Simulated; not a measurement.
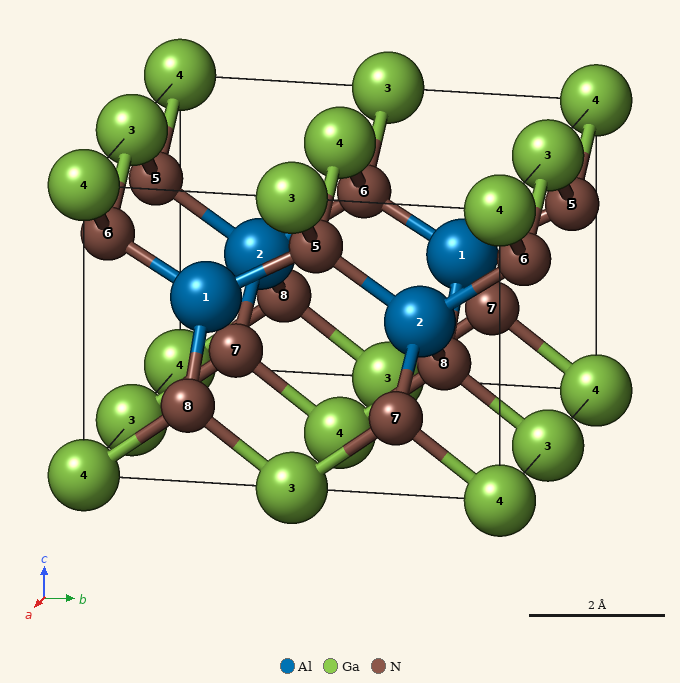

Fig. 1: The structure (ball-and-stick view of the cell 2 times as large as that of the calculation, set on its symmetry axes, seen slightly off an axis; atoms are numbered from 1 in the order of the input). An atom can appear more than once, as a periodic image. Near neighbours in the periodic cell (some may lie outside the picture): Al has 3 N at 1.80 to 1.81 Å; Al has 4 N at 1.91 Å; Ga has 4 N at 1.97 Å; N has 2 Al at 1.80 to 1.91 Å and 2 Ga at 1.97 Å; N has 1 Al at 1.91 Å and 2 Ga at 1.97 Å.

Single-point calculation, with input and output: AlGaN$_{2}$

System: AlGaN$_{2}$ (Cm, 8 atoms in the cell).
Method: DFT PBE, scalar-relativistic, plane waves, PAW, PAW set soft_1, no spin polarisation.

The structure derives from a Materials Project entry. Figures and captions count atoms from 1; the log counts them from 0 in places.

Input file:
```yaml
crystal:
  lattice:
    - [0.0, 0.0, 4.4629674098]
    - [-3.1681813042, 3.1681813042, 0.0]
    - [-3.1681813042, -3.1681813042, 0.0]
  atoms:
    - { symbol: Al, position: [0.564531056, 0.5606025923, 0.0606025923] }
    - { symbol: Al, position: [0.5, 0.0, 0.5] }
    - { symbol: Ga, position: [0.0, 0.5, 0.5] }
    - { symbol: Ga, position: [0.0, 1.0, 1.0] }
    - { symbol: "N", position: [0.7382069778, 0.25, 0.25] }
    - { symbol: "N", position: [0.7382069778, 0.75, 0.75] }
    - { symbol: "N", position: [0.2617930222, 0.25, 0.75] }
    - { symbol: "N", position: [0.2617930222, 0.75, 0.25] }
basis:
  ecutwfc: 420
kpoints:
  mp_grid: { grid: [6, 6, 6] }
hamiltonian:
  xc: pbe
  pseudopotentials: { kind: paw, paw: { folder: soft_1 } }
scf:
  occupations: { method: gaussian, width: 0.05 }
output:
  forces: true
  stress: true
  eigenvalues: true
  write_density: true
  write_potential: true
  elf: true
  volumetric_format: npy
```

Hardware: 2 threads of Intel Xeon (Sapphire Rapids), 192 GiB of memory available, shared host.

Run as:
```bash
dft run input.yaml --threads 2 --pin off --max-ram 4096MiB --backend cpu --events-out ev --progress --plain --runs-dir out
```

Output:
```
Engine: dft, x86_64-unknown-linux-gnu
Pseudopotentials: kind: paw
Pseudopotential: Al, paw, valence charge 3, recommended cutoff 420 eV (normal), [file]
Pseudopotential: Ga, paw, valence charge 13, recommended cutoff 420 eV (normal), [file]
Pseudopotential: N, paw, valence charge 5, recommended cutoff 420 eV (normal), [file]
Functional definition: PBE
  parameter kappa = 0.804
  parameter beta = 0.06672455060314922
  exchange = pbe_x(kappa = kappa, mu = beta*pi^2/3)
  correlation = pbe_c(beta = beta)
Crystal: 8 atoms, lattice volume = 89.593 Å³
Basis set: ecut = 420 eV, 1759 PW (Γ), exchange–correlation on 60×60×60 points (8 copies of the dense FFT grid, shifted against one another)
Bands: 34, of which v1, the nominal top of the filled ones, is band 26 counted from 1 (25 counted from 0)
Symmetry: 2 space group operations
Space group: Cm (ITA 8), of the structure as read, at distance tolerance 4.5e-5 Å
k-points: 68 of 216 (time reversal used)
Non-local potential: Al, projectors of the file, l = 0: 2, l = 1: 2, l = 2: 1
Non-local potential: Ga, projectors of the file, l = 0: 2, l = 1: 2, l = 2: 3, l = 3: 1
Non-local potential: N, projectors of the file, l = 0: 2, l = 1: 2, l = 2: 1
PAW form: soft (Blöchl's): semilocal exchange-correlation on the pseudo side does not see the compensation charge
PAW one-centre angular grid: Al, 110 points (default); XC on 64 Gauss nodes
PAW one-centre angular grid: Ga, 590 points (default); XC on 64 Gauss nodes
PAW one-centre angular grid: N, 110 points (default); XC on 64 Gauss nodes
Initial density: superposition of atomic densities (chi_scale 0.1, normalization cell, long waves kept (reshape's long-wave potential 0.06 eV rms))
Initial wavefunctions: pseudopotential atomic-orbital guess
Functional: x = pbe(κ = 0.804, μ = 0.2195149727645171), c = pbe(β = 0.06672455060314922)
SCF iter   1: F=—  HF=-10186.840196 eV  |F-HF|=—  |Δ(HF+E_count)|=         —  Δρ=1.25e-1  dr2=1.39e1  ethr=3.10e-3  ⟨swp⟩=6.2  Hψ=9684  notcnv=0  defer=8
preconditioner: auto → Resta (q_TF=auto, 2.492 Å⁻¹)  ε∞=4.1  [insulator: Δε(μ)=2.238 eV  Ē_g=16.192 eV  σ=0.050 eV  W_gap=1.00  n_scr=26 (ndim 8)  ℏωp=28.3 eV  f_vac=0.000  D(μ)=0.00/eV (n_scr^D=0)  ε∞_Penn≈4.1]
SCF iter   2: F=—  HF=-10183.084970 eV  |F-HF|=—  |Δ(HF+E_count)|=    3.76e0  Δρ=4.77e-2  dr2=1.15e0  ethr=3.10e-3  ⟨swp⟩=3.0  Hψ=5299  notcnv=0  defer=196
SCF iter   3: F=—  HF=-10182.839744 eV  |F-HF|=—  |Δ(HF+E_count)|=   2.45e-1  Δρ=2.11e-2  dr2=2.80e-1  ethr=2.20e-3  ⟨swp⟩=2.0  Hψ=2573  notcnv=0  defer=196
SCF iter   4: F=—  HF=-10182.798349 eV  |F-HF|=—  |Δ(HF+E_count)|=   4.14e-2  Δρ=3.56e-3  dr2=1.06e-2  ethr=5.38e-4  ⟨swp⟩=3.0  Hψ=4225  notcnv=0  defer=196
SCF iter   5: F=—  HF=-10182.798490 eV  |F-HF|=—  |Δ(HF+E_count)|=   1.42e-4  Δρ=2.59e-3  dr2=3.57e-3  ethr=2.04e-5  ⟨swp⟩=2.0  Hψ=4202  notcnv=0  defer=196
SCF iter   6: F=—  HF=-10182.799163 eV  |F-HF|=—  |Δ(HF+E_count)|=   6.73e-4  Δρ=9.91e-4  dr2=5.84e-4  ethr=6.87e-6  ⟨swp⟩=2.7  Hψ=4039  notcnv=0  defer=196
SCF iter   7: F=—  HF=-10182.799326 eV  |F-HF|=—  |Δ(HF+E_count)|=   1.64e-4  Δρ=2.18e-4  dr2=3.85e-5  ethr=1.12e-6  ⟨swp⟩=2.0  Hψ=3680  notcnv=0  defer=196
SCF iter   8: F=—  HF=-10182.799433 eV  |F-HF|=—  |Δ(HF+E_count)|=   1.07e-4  Δρ=4.63e-5  dr2=1.43e-6  ethr=7.39e-8  ⟨swp⟩=2.0  Hψ=3924  notcnv=0  defer=196
SCF iter   9: F=—  HF=-10182.799433 eV  |F-HF|=—  |Δ(HF+E_count)|=   2.90e-7  Δρ=1.93e-5  dr2=3.45e-7  ethr=2.75e-9  ⟨swp⟩=2.0  Hψ=3876  notcnv=0  defer=196
SCF iter  10: F=-10182.799433 eV  HF=-10182.799433 eV  |F-HF|=3.15e-9  |Δ(HF+E_count)|=   6.94e-8  Δρ=3.46e-6  dr2=9.30e-9  ethr=1.92e-10  ⟨swp⟩=14.8  Hψ=15156  notcnv=0
SCF 1 converged in 10 iterations: F = -10182.799433 eV  dr2 = 9.30e-9
  greatest PAW one-centre occupation: 0.995 electrons in one spin orbital (limit 2), on the Ga atom at site 3 (counted from 0), in its partial waves of l = 2
```

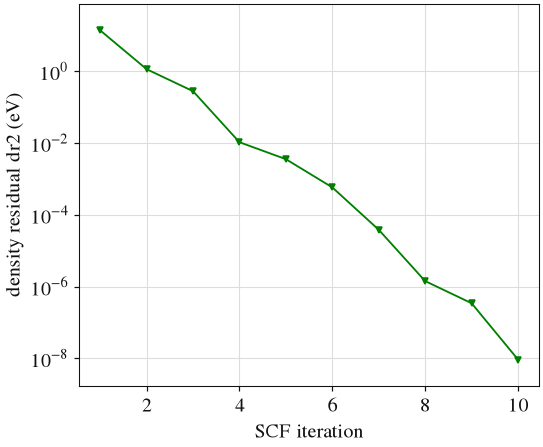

Fig. 2: Convergence of the self-consistent field: density residual dr2 against the SCF iteration. The residual falls at every step.

```
SCF converged after 10 iterations
Free energy (F): -10182.799433 eV
Harris-Foulkes:  -10182.799433 eV  (|F-HF|=3.15e-9)
Internal energy: -10182.799433 eV  (E = F + TS)
E sigma→0 (E₀):  -10182.799433 eV
Fermi energy:    8.954008 eV
--- Per-component energies (eV) ---
  E_band       = -15.304925
  E_kinetic    = 792.042993
  E_local      = -3886.573535  (includes V_loc(G=0)·N_el)
  E_nonlocal   = -19.706639
  E_hartree    = 2246.623481
  E_xc         = -441.718541
  E_vxc        = -474.457144  (∫ρ·V_xc dr)
  E_paw        = -5444.543406  (= ΣΔE_a)
  E_vpaw       = -919.860933  (= ΣTr[D̂ρ^β])
  E_aug_tail   = 0.003232  (compensation charges beyond the density's cutoff)
  E_ewald      = -3428.927018
  E_smearing   = -0.000000  (= −TS)
  E_closure    = 0.000000  (closes the sum)
  Σ components = -10182.799433   (vs F -10182.799433, Δ=0.00e0)
--- Forces (eV/Å), atoms counted from 1 ---
  atom   1  Al     3.92309037     0.00000000    -2.86352512
  atom   2  Al    -1.77211622     0.00000000    -0.90861163
  atom   3  Ga    -0.27720606    -1.54335764     1.34817502
  atom   4  Ga    -0.27720606     1.54335764     1.34817502
  atom   5  N     -0.15510216    -0.81068437     0.64331136
  atom   6  N     -0.15510216     0.81068437     0.64331136
  atom   7  N     -0.19530365     0.00000000     0.06095849
  atom   8  N     -1.09105160     0.00000000    -0.27176799
  max |Σ_I F_I| component: 2.65e-5 eV/Å
--- Stress (GPa, compression-positive) ---
        4.056147       0.000000       1.000665
        0.000000       4.045643       0.000000
        1.000664       0.000000       3.202374
  P = ⅓ Tr σ = 3.7681 GPa (37.681 kbar)
--- Band table (eV; the first three rows and the last of 68) ---
  k-point 0: bands = ["-7.4512", "-6.1883", "-6.1603", "-5.6634", "-5.0485", "-5.0376", "-5.0316", "-4.9913", "-4.8899", "-4.8850", "-4.8505", "-3.8700", "-3.7605", "-3.1254", "1.9286", "2.4659", "3.1056", "5.4985", "5.6826", "5.7063", "5.7745", "5.8033", "6.2369", "7.8893", "8.1273", "8.5341", "9.3738", "11.3045", "12.0522", "12.1621", "14.1202", "15.3713", "16.4029", "19.1338"]
  k-point 1: bands = ["-7.3463", "-6.2231", "-6.1648", "-5.6609", "-5.0483", "-5.0336", "-5.0255", "-4.9718", "-4.9140", "-4.8977", "-4.8598", "-3.9506", "-3.7971", "-3.1646", "2.1698", "2.5790", "3.2701", "5.2281", "5.4117", "5.5430", "5.6799", "5.8536", "6.1248", "7.5182", "7.8450", "8.3160", "9.9528", "11.9132", "12.4990", "12.6573", "14.4212", "15.7763", "16.6852", "18.6615"]
  k-point 2: bands = ["-7.0682", "-6.3558", "-6.1687", "-5.6558", "-5.0537", "-5.0106", "-4.9895", "-4.9754", "-4.9246", "-4.9156", "-4.8768", "-4.3483", "-3.7353", "-3.1518", "2.6635", "2.8682", "3.6931", "4.6959", "4.9152", "5.1661", "5.2247", "6.1206", "6.2724", "6.5413", "7.4997", "7.9609", "11.0425", "12.9517", "13.5977", "13.8426", "15.0634", "16.4684", "17.4022", "17.8792"]
  k-point 67: bands = ["-6.5550", "-6.3924", "-6.2986", "-5.6638", "-5.0345", "-5.0172", "-4.9326", "-4.9224", "-4.9200", "-4.9121", "-4.4203", "-4.2919", "-3.9458", "-3.3491", "0.5374", "1.6424", "2.0338", "2.5022", "6.3238", "6.4488", "7.0930", "7.1852", "7.3406", "7.7777", "7.9717", "8.5233", "12.6514", "12.9664", "14.1026", "14.3322", "15.2545", "17.5022", "17.5441", "17.6415"]
```

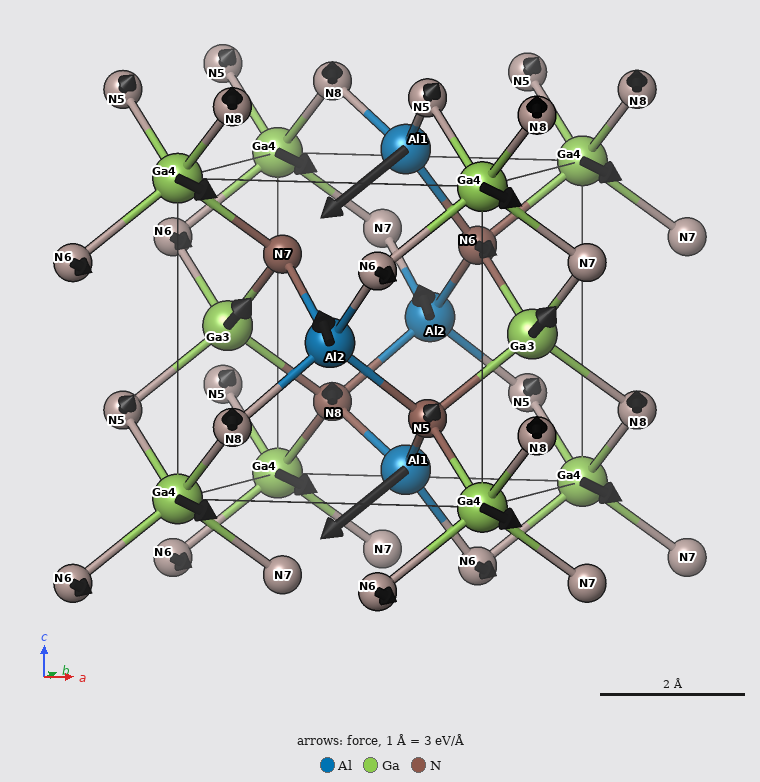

Fig. 3: Forces on the atoms as black arrows (ball-and-stick view of the cell of the calculation, seen at an oblique angle; neighbours outside the cell are drawn fainter; atoms are numbered from 1 in the order of the input); the smallest are left out. The largest act on Al1 (4.86 eV/Å); Ga3, Ga4 (2.07 eV/Å); Al2 (1.99 eV/Å). The geometry is not a stationary point of this energy.

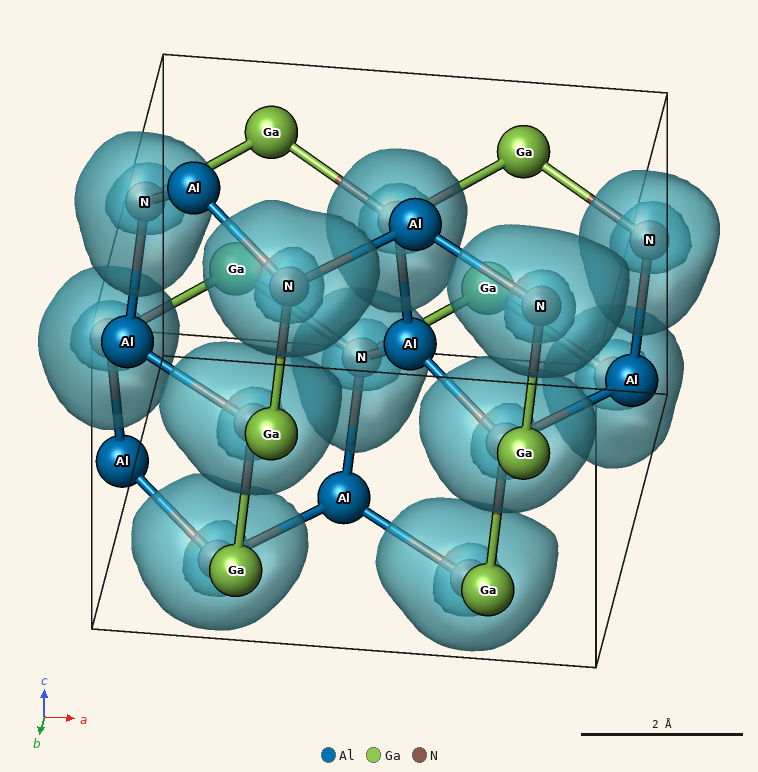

Fig. 4: Isosurface of the ELF at 0.7 (cyan), seen at an oblique angle. Only the valence region is drawn (cores and ρ < 0.01 e/Å³ removed). Sticks mark near contacts. The outline is the cell set on symmetry axes. Along the contacts the grid gives the following. Al–N (1.80 Å): the ELF peaks at about 0.90 between the atoms, which marks a polar covalent bond. Ga–N (1.97 Å): the ELF is about 0.45 at the midpoint. Core electrons are frozen (PAW), so the fields are smoothed inside the atomic spheres.

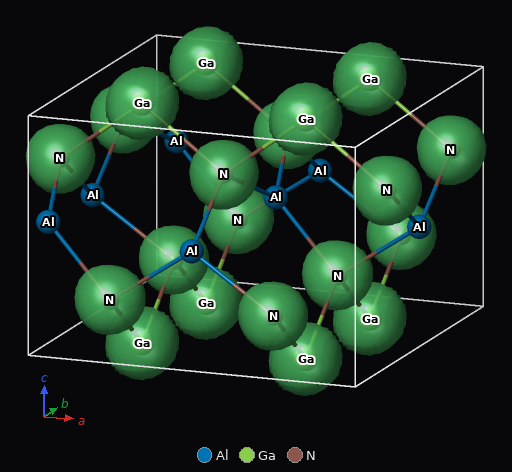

Fig. 5: Isosurface of the valence pseudo-density at 1.5 e/Å³ (green), seen slightly off an axis. Sticks mark near contacts. The outline is the cell set on symmetry axes. At this value the density breaks into separate islands; it holds about 50 % of the electrons treated as valence (semicore included). It is pinched off along the Al–N (1.80 Å), Ga–N (1.97 Å) and Al–N (1.91 Å) contacts. On the grid the lowest density along these lines, outside the cores, is 0.66 e/Å³ (Al–N, 1.80 Å), 0.68 e/Å³ (Ga–N, 1.97 Å) and 0.55 e/Å³ (Al–N, 1.91 Å).

Summary:

| quantity | value |
| --- | --- |
| outcome | converged |
| space group (tolerance 0.01 Å) | Cm (8) |
| electrons treated | 52 |
| free energy | −10182.7994 eV |
| Fermi energy | 8.954 eV |
| gap on the k-point mesh | 0.84 eV |
| pressure | 3.77 GPa |
| largest force (length of the vector) | 4.857 eV/Å |
| wall time | 11 s (CPU time 21 s) |
| peak memory | 0.48 GiB |
